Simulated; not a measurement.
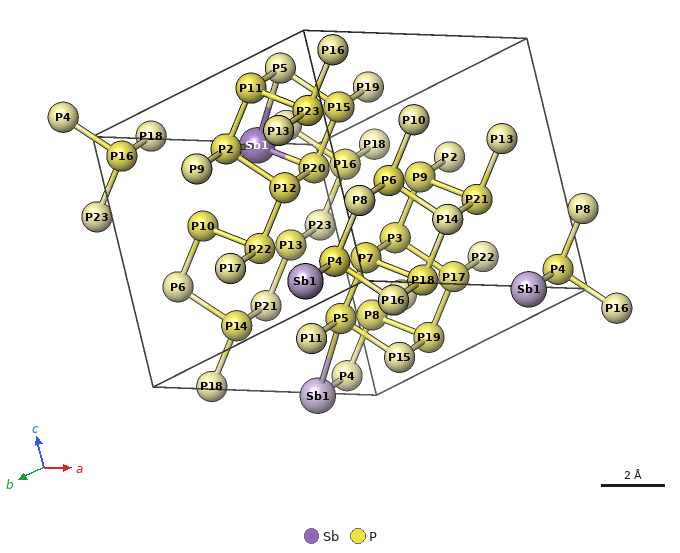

The input geometry (ball-and-stick view of the cell of the calculation, seen at an oblique angle; neighbours outside the cell are drawn fainter; atoms are numbered from 1 in the order of the input). An atom can appear more than once, as a periodic image.

## Geometry relaxation of SbP$_{22}$ (part 1 of 2)

- system: SbP$_{22}$ (defect cell, 23 atoms in the cell)
- method: DFT PBE+D3(BJ), scalar-relativistic, plane waves, PAW, no spin polarisation

The structure derives from an entry of the Crystallography Open Database. It belongs to a series of runs on one base structure; here: Sb after trading places with the vacancy, charge +0, atoms relaxed. Figures and captions count atoms from 1; the log counts them from 0 in places.

## The program's output
```
Engine: dft, aarch64-unknown-linux-gnu
Pseudopotentials: kind: paw
Pseudopotential: Sb, paw, valence charge 15, recommended cutoff 420 eV (normal), Sb.paw
Pseudopotential: P, paw, valence charge 5, recommended cutoff 420 eV (normal), P.paw
Functional definition: PBE
  parameter kappa = 0.804
  parameter beta = 0.06672455060314922
  exchange = pbe_x(kappa = kappa, mu = beta*pi^2/3)
  correlation = pbe_c(beta = beta)
Crystal: 23 atoms, lattice volume = 423.290 Å³
Basis set: ecut = 420 eV, 8221 PW (Γ), exchange–correlation on 120×120×120 points (8 copies of the dense FFT grid, shifted against one another)
Bands: 86, of which v1, the nominal top of the filled ones, is band 63 counted from 1 (62 counted from 0)
Symmetry: 1 space group operations
Space group: P1 (ITA 1), of the structure as read, at distance tolerance 7.5e-5 Å
k-points: 32 of 64 (time reversal used)
Non-local potential: Sb, projectors of the file, l = 0: 2, l = 1: 2, l = 2: 2, l = 3: 2
Non-local potential: P, projectors of the file, l = 0: 2, l = 1: 2, l = 2: 2
PAW form: soft (Blöchl's): semilocal exchange-correlation on the pseudo side does not see the compensation charge
PAW one-centre angular grid: Sb, 590 points (default); XC on 64 Gauss nodes
PAW one-centre angular grid: P, 110 points (default); XC on 64 Gauss nodes
Initial density: superposition of atomic densities (neutral atoms: chi_scale 0, normalization atom), corrected by the library's trained network
Initial wavefunctions: pseudopotential atomic-orbital guess
Functional: x = pbe(κ = 0.804, μ = 0.2195149727645171), c = pbe(β = 0.06672455060314922)
SCF iter   1: F=—  HF=-23114.764771 eV  |F-HF|=—  |Δ(HF+E_count)|=         —  Δρ=2.74e-3  dr2=3.28e-2  ethr=1.77e-3  ⟨swp⟩=9.2  Hψ=15982  notcnv=0  defer=19
preconditioner: auto → Kerker (q_TF=auto, 2.226 Å⁻¹)  [metal: Δε(μ)=0.023 eV  Ē_g=8.863 eV  σ=0.100 eV  W_gap=0.13  n_scr=70 (ndim 8)  ℏωp=19.4 eV  f_vac=0.002  D(μ)=4.65/eV (n_scr^D=16)]
SCF iter   2: F=—  HF=-23114.760703 eV  |F-HF|=—  |Δ(HF+E_count)|=   4.07e-3  Δρ=1.58e-3  dr2=1.10e-2  ethr=2.62e-5  ⟨swp⟩=2.0  Hψ=4969  notcnv=0  defer=21
SCF iter   3: F=—  HF=-23114.760248 eV  |F-HF|=—  |Δ(HF+E_count)|=   4.55e-4  Δρ=3.44e-4  dr2=5.34e-4  ethr=8.79e-6  ⟨swp⟩=2.1  Hψ=3567  notcnv=0  defer=21
SCF iter   4: F=—  HF=-23114.760251 eV  |F-HF|=—  |Δ(HF+E_count)|=   3.26e-6  Δρ=1.42e-4  dr2=1.18e-4  ethr=4.28e-7  ⟨swp⟩=2.0  Hψ=4230  notcnv=0  defer=21
iter 5 did not close the SCF: its close was put off for the readings that it lacked (scf_convergence_deferred on its scf_iter line)
SCF iter   5: F=-23114.760271 eV  HF=-23114.760271 eV  |F-HF|=7.66e-7  |Δ(HF+E_count)|=   2.03e-5  Δρ=3.48e-5  dr2=9.77e-6  ethr=9.41e-8  ⟨swp⟩=2.3  Hψ=3420  notcnv=0  defer=21
SCF iter   6: F=-23114.760274 eV  HF=-23114.760274 eV  |F-HF|=1.45e-7  |Δ(HF+E_count)|=   2.71e-6  Δρ=1.28e-5  dr2=1.28e-6  ethr=7.82e-9  ⟨swp⟩=20.0  Hψ=29380  notcnv=0
SCF 1 converged in 6 iterations: F = -23114.760274 eV  dr2 = 1.28e-6
  greatest PAW one-centre occupation: 0.996 electrons in one spin orbital (limit 2), on the Sb atom at site 0 (counted from 0), in its partial waves of l = 2
relax step   1: F+E_penalty+E_count = -23114.76027400 eV  Δ(F+E_penalty+E_count) = +0.000e0 eV  max|allowed force component| = 4.266e0 eV/Å  Δτ_max = 0.0000 Å  (6 SCF iters, dr2 threshold 1.00e-5 eV, accepted)
Initial density: handed on by an earlier stage of this run
Initial wavefunctions: those handed on with the density
iter 1 solved again at ethr=1.59e-4 eV; its pass at ethr=3.10e-3 eV (dr2=1.99e-1 eV) is discarded
SCF iter   1: F=—  HF=-23115.981760 eV  |F-HF|=—  |Δ(HF+E_count)|=         —  Δρ=5.01e-3  dr2=1.78e-1  ethr=1.59e-4  ⟨swp⟩=2.0  Hψ=10593  notcnv=0  defer=524
preconditioner: auto → Kerker (q_TF=auto, 2.226 Å⁻¹)  [metal: Δε(μ)=0.007 eV  Ē_g=8.823 eV  σ=0.100 eV  W_gap=0.04  n_scr=70 (ndim 8)  ℏωp=19.4 eV  f_vac=0.001  D(μ)=4.84/eV (n_scr^D=16)]
SCF iter   2: F=—  HF=-23115.959509 eV  |F-HF|=—  |Δ(HF+E_count)|=   2.23e-2  Δρ=2.71e-3  dr2=4.80e-2  ethr=1.43e-4  ⟨swp⟩=2.2  Hψ=3260  notcnv=0  defer=524
SCF iter   3: F=—  HF=-23115.952105 eV  |F-HF|=—  |Δ(HF+E_count)|=   7.40e-3  Δρ=3.78e-4  dr2=8.18e-4  ethr=3.84e-5  ⟨swp⟩=2.2  Hψ=3761  notcnv=0  defer=524
SCF iter   4: F=—  HF=-23115.952052 eV  |F-HF|=—  |Δ(HF+E_count)|=   5.34e-5  Δρ=1.13e-4  dr2=1.13e-4  ethr=6.54e-7  ⟨swp⟩=2.1  Hψ=4786  notcnv=0  defer=524
SCF iter   5: F=-23115.952046 eV  HF=-23115.952052 eV  |F-HF|=6.49e-6  |Δ(HF+E_count)|=   3.66e-7  Δρ=3.81e-5  dr2=1.84e-5  ethr=8.00e-8  ⟨swp⟩=23.4  Hψ=30824  notcnv=0
SCF 2 converged in 5 iterations: F = -23115.952046 eV  dr2 = 1.84e-5
relax step   2: F+E_penalty+E_count = -23115.95204575 eV  Δ(F+E_penalty+E_count) = -1.192e0 eV  max|allowed force component| = 1.100e0 eV/Å  Δτ_max = 0.1945 Å  (5 SCF iters, dr2 threshold 1.00e-4 eV, accepted)
SCF iter   1: F=—  HF=-23116.207863 eV  |F-HF|=—  |Δ(HF+E_count)|=         —  Δρ=3.95e-3  dr2=7.27e-2  ethr=1.35e-3  ⟨swp⟩=5.0  Hψ=6913  notcnv=0  defer=529
preconditioner: auto → Kerker (q_TF=auto, 2.226 Å⁻¹)  [metal: Δε(μ)=0.031 eV  Ē_g=8.808 eV  σ=0.100 eV  W_gap=0.17  n_scr=70 (ndim 8)  ℏωp=19.4 eV  f_vac=0.000  D(μ)=4.77/eV (n_scr^D=16)]
SCF iter   2: F=—  HF=-23116.195292 eV  |F-HF|=—  |Δ(HF+E_count)|=   1.26e-2  Δρ=2.10e-3  dr2=1.80e-2  ethr=5.82e-5  ⟨swp⟩=2.4  Hψ=4807  notcnv=0  defer=529
SCF iter   3: F=—  HF=-23116.193153 eV  |F-HF|=—  |Δ(HF+E_count)|=   2.14e-3  Δρ=3.70e-4  dr2=9.20e-4  ethr=1.44e-5  ⟨swp⟩=2.0  Hψ=4221  notcnv=0  defer=529
SCF iter   4: F=—  HF=-23116.193106 eV  |F-HF|=—  |Δ(HF+E_count)|=   4.78e-5  Δρ=1.04e-4  dr2=1.07e-4  ethr=7.36e-7  ⟨swp⟩=2.9  Hψ=4492  notcnv=0  defer=529
SCF iter   5: F=-23116.193110 eV  HF=-23116.193114 eV  |F-HF|=3.68e-6  |Δ(HF+E_count)|=   8.31e-6  Δρ=4.00e-5  dr2=1.85e-5  ethr=6.04e-8  ⟨swp⟩=21.7  Hψ=30772  notcnv=0
SCF 3 converged in 5 iterations: F = -23116.193110 eV  dr2 = 1.85e-5
relax step   3: F+E_penalty+E_count = -23116.19311024 eV  Δ(F+E_penalty+E_count) = -2.411e-1 eV  max|allowed force component| = 4.149e-1 eV/Å  Δτ_max = 0.1999 Å  (5 SCF iters, dr2 threshold 7.56e-5 eV, accepted)
SCF iter   1: F=—  HF=-23116.328718 eV  |F-HF|=—  |Δ(HF+E_count)|=         —  Δρ=3.38e-3  dr2=4.01e-2  ethr=5.14e-4  ⟨swp⟩=5.2  Hψ=7571  notcnv=0  defer=526
preconditioner: auto → Kerker (q_TF=auto, 2.226 Å⁻¹)  [metal: Δε(μ)=0.034 eV  Ē_g=8.810 eV  σ=0.100 eV  W_gap=0.18  n_scr=70 (ndim 8)  ℏωp=19.4 eV  f_vac=0.000  D(μ)=4.54/eV (n_scr^D=16)]
SCF iter   2: F=—  HF=-23116.322067 eV  |F-HF|=—  |Δ(HF+E_count)|=   6.65e-3  Δρ=1.82e-3  dr2=1.19e-2  ethr=3.21e-5  ⟨swp⟩=2.0  Hψ=5166  notcnv=0  defer=526
SCF iter   3: F=—  HF=-23116.320946 eV  |F-HF|=—  |Δ(HF+E_count)|=   1.12e-3  Δρ=2.66e-4  dr2=4.68e-4  ethr=9.50e-6  ⟨swp⟩=2.0  Hψ=4221  notcnv=0  defer=526
SCF iter   4: F=—  HF=-23116.320903 eV  |F-HF|=—  |Δ(HF+E_count)|=   4.33e-5  Δρ=8.48e-5  dr2=6.93e-5  ethr=3.74e-7  ⟨swp⟩=2.9  Hψ=3794  notcnv=0  defer=526
SCF iter   5: F=-23116.320907 eV  HF=-23116.320909 eV  |F-HF|=2.30e-6  |Δ(HF+E_count)|=   6.00e-6  Δρ=2.90e-5  dr2=9.34e-6  ethr=9.15e-9  ⟨swp⟩=23.2  Hψ=32468  notcnv=0
SCF 4 converged in 5 iterations: F = -23116.320907 eV  dr2 = 9.34e-6
relax step   4: F+E_penalty+E_count = -23116.32090667 eV  Δ(F+E_penalty+E_count) = -1.278e-1 eV  max|allowed force component| = 2.657e-1 eV/Å  Δτ_max = 0.1906 Å  (5 SCF iters, dr2 threshold 1.14e-5 eV, accepted)
SCF iter   1: F=—  HF=-23116.454734 eV  |F-HF|=—  |Δ(HF+E_count)|=         —  Δρ=3.56e-3  dr2=3.99e-2  ethr=3.44e-4  ⟨swp⟩=6.2  Hψ=8901  notcnv=0  defer=539
preconditioner: auto → Kerker (q_TF=auto, 2.226 Å⁻¹)  [metal: Δε(μ)=0.037 eV  Ē_g=8.819 eV  σ=0.100 eV  W_gap=0.21  n_scr=70 (ndim 8)  ℏωp=19.4 eV  f_vac=0.000  D(μ)=4.53/eV (n_scr^D=16)]
SCF iter   2: F=—  HF=-23116.449284 eV  |F-HF|=—  |Δ(HF+E_count)|=   5.45e-3  Δρ=1.94e-3  dr2=1.22e-2  ethr=3.19e-5  ⟨swp⟩=2.0  Hψ=4294  notcnv=0  defer=539
SCF iter   3: F=—  HF=-23116.448126 eV  |F-HF|=—  |Δ(HF+E_count)|=   1.16e-3  Δρ=2.61e-4  dr2=4.15e-4  ethr=9.73e-6  ⟨swp⟩=2.0  Hψ=4190  notcnv=0  defer=539
SCF iter   4: F=—  HF=-23116.448092 eV  |F-HF|=—  |Δ(HF+E_count)|=   3.43e-5  Δρ=8.26e-5  dr2=7.80e-5  ethr=3.32e-7  ⟨swp⟩=2.4  Hψ=3261  notcnv=0  defer=539
SCF iter   5: F=-23116.448094 eV  HF=-23116.448096 eV  |F-HF|=1.58e-6  |Δ(HF+E_count)|=   4.24e-6  Δρ=2.90e-5  dr2=8.06e-6  ethr=8.04e-9  ⟨swp⟩=21.5  Hψ=30055  notcnv=0
SCF 5 converged in 5 iterations: F = -23116.448094 eV  dr2 = 8.06e-6
relax step   5: F+E_penalty+E_count = -23116.44809423 eV  Δ(F+E_penalty+E_count) = -1.272e-1 eV  max|allowed force component| = 2.359e-1 eV/Å  Δτ_max = 0.1986 Å  (5 SCF iters, dr2 threshold 1.01e-5 eV, accepted)
SCF iter   1: F=—  HF=-23116.519848 eV  |F-HF|=—  |Δ(HF+E_count)|=         —  Δρ=3.71e-3  dr2=3.92e-2  ethr=3.14e-4  ⟨swp⟩=5.8  Hψ=9103  notcnv=0  defer=549
preconditioner: auto → Kerker (q_TF=auto, 2.226 Å⁻¹)  [metal: Δε(μ)=0.035 eV  Ē_g=8.830 eV  σ=0.100 eV  W_gap=0.20  n_scr=70 (ndim 8)  ℏωp=19.4 eV  f_vac=0.000  D(μ)=4.51/eV (n_scr^D=16)]
SCF iter   2: F=—  HF=-23116.514622 eV  |F-HF|=—  |Δ(HF+E_count)|=   5.23e-3  Δρ=2.03e-3  dr2=1.20e-2  ethr=3.14e-5  ⟨swp⟩=2.0  Hψ=4163  notcnv=0  defer=549
SCF iter   3: F=—  HF=-23116.513393 eV  |F-HF|=—  |Δ(HF+E_count)|=   1.23e-3  Δρ=2.43e-4  dr2=3.09e-4  ethr=9.57e-6  ⟨swp⟩=2.0  Hψ=4197  notcnv=0  defer=549
SCF iter   4: F=—  HF=-23116.513400 eV  |F-HF|=—  |Δ(HF+E_count)|=   7.22e-6  Δρ=7.87e-5  dr2=6.26e-5  ethr=2.47e-7  ⟨swp⟩=2.5  Hψ=3575  notcnv=0  defer=549
SCF iter   5: F=-23116.513404 eV  HF=-23116.513406 eV  |F-HF|=1.33e-6  |Δ(HF+E_count)|=   5.76e-6  Δρ=2.77e-5  dr2=8.17e-6  ethr=1.83e-8  ⟨swp⟩=23.3  Hψ=31941  notcnv=0
SCF 6 converged in 5 iterations: F = -23116.513404 eV  dr2 = 8.17e-6
relax step   6: F+E_penalty+E_count = -23116.51340446 eV  Δ(F+E_penalty+E_count) = -6.531e-2 eV  max|allowed force component| = 2.138e-1 eV/Å  Δτ_max = 0.1920 Å  (5 SCF iters, dr2 threshold 2.28e-5 eV, accepted)
SCF iter   1: F=—  HF=-23116.547449 eV  |F-HF|=—  |Δ(HF+E_count)|=         —  Δρ=5.27e-3  dr2=7.73e-2  ethr=5.55e-4  ⟨swp⟩=6.2  Hψ=10223  notcnv=0  defer=558
preconditioner: auto → Kerker (q_TF=auto, 2.226 Å⁻¹)  [metal: Δε(μ)=0.040 eV  Ē_g=8.832 eV  σ=0.100 eV  W_gap=0.22  n_scr=70 (ndim 8)  ℏωp=19.4 eV  f_vac=0.000  D(μ)=4.76/eV (n_scr^D=16)]
SCF iter   2: F=—  HF=-23116.537943 eV  |F-HF|=—  |Δ(HF+E_count)|=   9.51e-3  Δρ=2.97e-3  dr2=2.48e-2  ethr=6.19e-5  ⟨swp⟩=2.0  Hψ=3858  notcnv=0  defer=558
SCF iter   3: F=—  HF=-23116.535299 eV  |F-HF|=—  |Δ(HF+E_count)|=   2.64e-3  Δρ=2.91e-4  dr2=4.10e-4  ethr=1.99e-5  ⟨swp⟩=2.0  Hψ=4182  notcnv=0  defer=558
SCF iter   4: F=—  HF=-23116.535311 eV  |F-HF|=—  |Δ(HF+E_count)|=   1.24e-5  Δρ=9.11e-5  dr2=7.57e-5  ethr=3.28e-7  ⟨swp⟩=2.5  Hψ=3929  notcnv=0  defer=558
SCF iter   5: F=-23116.535320 eV  HF=-23116.535321 eV  |F-HF|=8.86e-7  |Δ(HF+E_count)|=   9.59e-6  Δρ=3.24e-5  dr2=8.69e-6  ethr=2.88e-8  ⟨swp⟩=22.9  Hψ=31937  notcnv=0
SCF 7 converged in 5 iterations: F = -23116.535320 eV  dr2 = 8.69e-6
relax step   7: F+E_penalty+E_count = -23116.53531979 eV  Δ(F+E_penalty+E_count) = -2.192e-2 eV  max|allowed force component| = 1.264e-1 eV/Å  Δτ_max = 0.2000 Å  (5 SCF iters, dr2 threshold 3.60e-5 eV, accepted)
SCF iter   1: F=—  HF=-23116.547318 eV  |F-HF|=—  |Δ(HF+E_count)|=         —  Δρ=1.90e-3  dr2=9.59e-3  ethr=7.05e-5  ⟨swp⟩=3.9  Hψ=8076  notcnv=0  defer=552
preconditioner: auto → Kerker (q_TF=auto, 2.226 Å⁻¹)  [metal: Δε(μ)=0.035 eV  Ē_g=8.835 eV  σ=0.100 eV  W_gap=0.19  n_scr=70 (ndim 8)  ℏωp=19.4 eV  f_vac=0.000  D(μ)=4.75/eV (n_scr^D=16)]
SCF iter   2: F=—  HF=-23116.546298 eV  |F-HF|=—  |Δ(HF+E_count)|=   1.02e-3  Δρ=1.10e-3  dr2=3.30e-3  ethr=7.67e-6  ⟨swp⟩=1.1  Hψ=3201  notcnv=0  defer=552
SCF iter   3: F=—  HF=-23116.545848 eV  |F-HF|=—  |Δ(HF+E_count)|=   4.50e-4  Δρ=9.28e-5  dr2=5.07e-5  ethr=2.64e-6  ⟨swp⟩=3.0  Hψ=4034  notcnv=0  defer=552
SCF iter   4: F=—  HF=-23116.545851 eV  |F-HF|=—  |Δ(HF+E_count)|=   3.01e-6  Δρ=2.81e-5  dr2=9.71e-6  ethr=4.48e-9  ⟨swp⟩=22.3  Hψ=32383  notcnv=0
SCF iter   5: F=-23116.545851 eV  HF=-23116.545851 eV  |F-HF|=2.56e-7  |Δ(HF+E_count)|=   1.65e-7  Δρ=9.33e-6  dr2=8.74e-7  ethr=4.48e-9  ⟨swp⟩=13.1  Hψ=22465  notcnv=0
SCF 8 converged in 5 iterations: F = -23116.545851 eV  dr2 = 8.74e-7
relax step   8: F+E_penalty+E_count = -23116.54585073 eV  Δ(F+E_penalty+E_count) = -1.053e-2 eV  max|allowed force component| = 4.979e-2 eV/Å  Δτ_max = 0.0479 Å  (5 SCF iters, dr2 threshold 5.59e-6 eV, accepted)
SCF iter   1: F=—  HF=-23116.547505 eV  |F-HF|=—  |Δ(HF+E_count)|=         —  Δρ=7.93e-4  dr2=1.71e-3  ethr=1.29e-5  ⟨swp⟩=3.9  Hψ=7824  notcnv=0  defer=553
preconditioner: auto → Kerker (q_TF=auto, 2.226 Å⁻¹)  [metal: Δε(μ)=0.038 eV  Ē_g=8.831 eV  σ=0.100 eV  W_gap=0.21  n_scr=70 (ndim 8)  ℏωp=19.4 eV  f_vac=0.000  D(μ)=4.74/eV (n_scr^D=16)]
SCF iter   2: F=—  HF=-23116.547309 eV  |F-HF|=—  |Δ(HF+E_count)|=   1.96e-4  Δρ=4.53e-4  dr2=5.60e-4  ethr=1.37e-6  ⟨swp⟩=1.1  Hψ=3217  notcnv=0  defer=553
SCF iter   3: F=—  HF=-23116.547244 eV  |F-HF|=—  |Δ(HF+E_count)|=   6.51e-5  Δρ=4.05e-5  dr2=7.11e-6  ethr=4.48e-7  ⟨swp⟩=2.2  Hψ=4127  notcnv=0  defer=553
SCF iter   4: F=—  HF=-23116.547201 eV  |F-HF|=—  |Δ(HF+E_count)|=   4.34e-5  Δρ=1.19e-5  dr2=1.03e-6  ethr=5.69e-9  ⟨swp⟩=2.1  Hψ=4113  notcnv=0  defer=553
SCF iter   5: F=—  HF=-23116.547201 eV  |F-HF|=—  |Δ(HF+E_count)|=   2.63e-7  Δρ=3.82e-6  dr2=1.01e-7  ethr=8.22e-10  ⟨swp⟩=2.1  Hψ=4206  notcnv=0  defer=553
SCF iter   6: F=-23116.547201 eV  HF=-23116.547201 eV  |F-HF|=3.43e-9  |Δ(HF+E_count)|=   2.95e-8  Δρ=1.22e-6  dr2=1.05e-8  ethr=8.00e-11  ⟨swp⟩=19.0  Hψ=23638  notcnv=0
SCF 9 converged in 6 iterations: F = -23116.547201 eV  dr2 = 1.05e-8
relax step   9: F+E_penalty+E_count = -23116.54720091 eV  Δ(F+E_penalty+E_count) = -1.350e-3 eV  max|allowed force component| = 9.985e-3 eV/Å  Δτ_max = 0.0224 Å  (6 SCF iters, accepted)
```

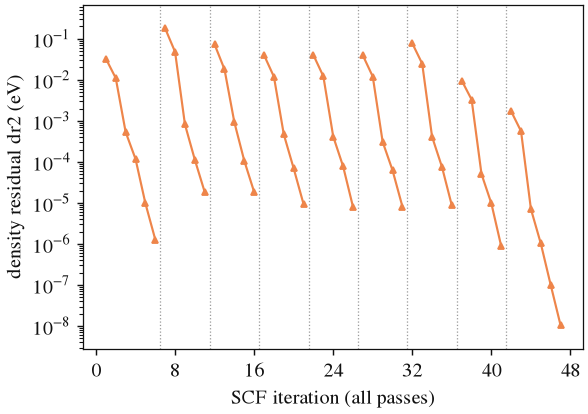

Convergence of the self-consistent field: density residual dr2 against the SCF iteration. The dotted lines part the SCF passes of the relaxation: geometry steps, rejected trials and re-solves on a re-selected basis. The 9 passes take 5 to 6 iterations each, 47 in all.

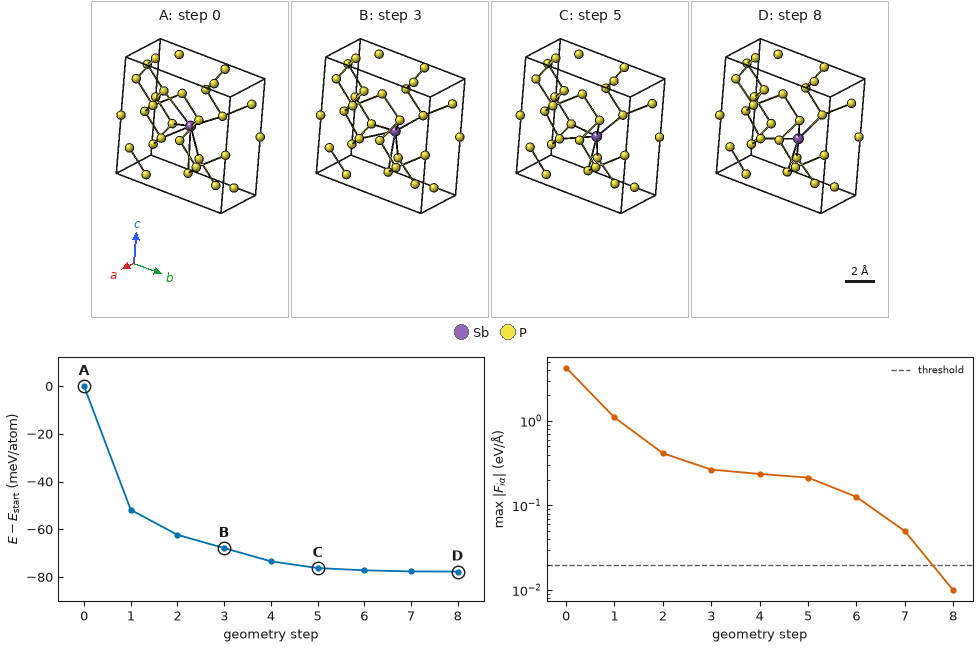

Frames of the relaxation (ball-and-stick view of the cell of the calculation (origin shifted), seen slightly off an axis) above the curves, on which the letters mark them (the first geometry is step 0 here and step 1 in the log).

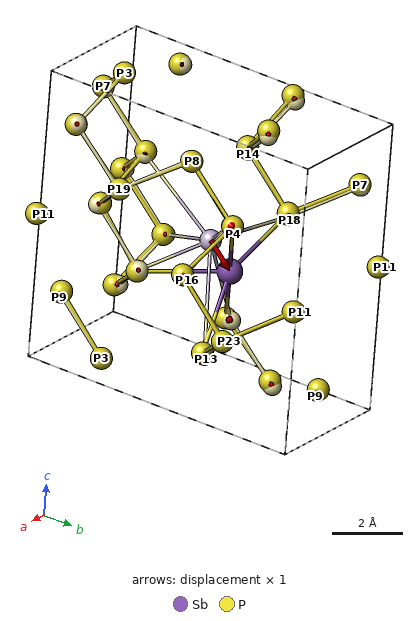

Start (faint) and end (solid) with the displacements as red arrows, at true length (ball-and-stick view of the cell of the calculation (origin shifted), seen slightly off an axis). The largest move is that of Sb1, 1.05 Å. By element the largest moves are Sb 1.05 Å, P 0.24 Å. The lattice vectors keep their values. Distances before and after: Sb1–P5 3.155 → 4.232 Å, Sb1–P13 3.435 → 2.689 Å, Sb1–P10 3.323 → 2.743 Å, Sb1–P4 2.228 → 2.735 Å. Among the angles that change: P4–Sb1–P10 138.2° → 178.6°, P13–Sb1–P18 114.3° → 150.1°, Sb1–P10–P6 138.2° → 113.1°. The energy falls by 77.7 meV per atom in 8 geometry steps. Largest force component: 4.3 eV/Å at the start, 0.01 eV/Å at the end. (Atoms are counted from 1 in the order of the input.)

```
SCF converged after 6 iterations
Free energy (F): -23116.547201 eV
Harris-Foulkes:  -23116.547201 eV  (|F-HF|=3.43e-9)
Internal energy: -23116.523494 eV  (E = F + TS)
E sigma→0 (E₀):  -23116.535347 eV
Entropy (-TS):   -0.023707 eV (-1.031 meV/atom)
Fermi energy:    8.178644 eV
--- Per-component energies (eV) ---
  E_band       = -1.432088
  E_kinetic    = 1753.778554
  E_local      = -3208.995872  (includes V_loc(G=0)·N_el)
  E_nonlocal   = 1108.366416
  E_hartree    = 1218.491884
  E_xc         = -1490.334376
  E_vxc        = -1432.486346  (∫ρ·V_xc dr)
  E_paw        = -17100.081079  (= ΣΔE_a)
  E_vpaw       = -659.079027  (= ΣTr[D̂ρ^β])
  E_aug_tail   = 0.000068  (compensation charges beyond the density's cutoff)
  E_ewald      = -5388.644017
  E_disp       = -9.105072  (pairwise vdW)
  E_smearing   = -0.023707  (= −TS)
  E_closure    = -0.000000  (closes the sum)
  Σ components = -23116.547201   (vs F -23116.547201, Δ=0.00e0)
```

A run of the PBE+D3(BJ) relaxation behind this (23 atoms in its input) needed 3 min of wall time on 4 threads of Intel Xeon 6975P-C (Granite Rapids), with a peak memory of 1.7 GiB. The command was `dft run input.yaml --threads 4 --pin off --max-ram 8192MiB --backend cpu --events-out ev --progress --plain --runs-dir out`. The host was shared, and the program was a development build.
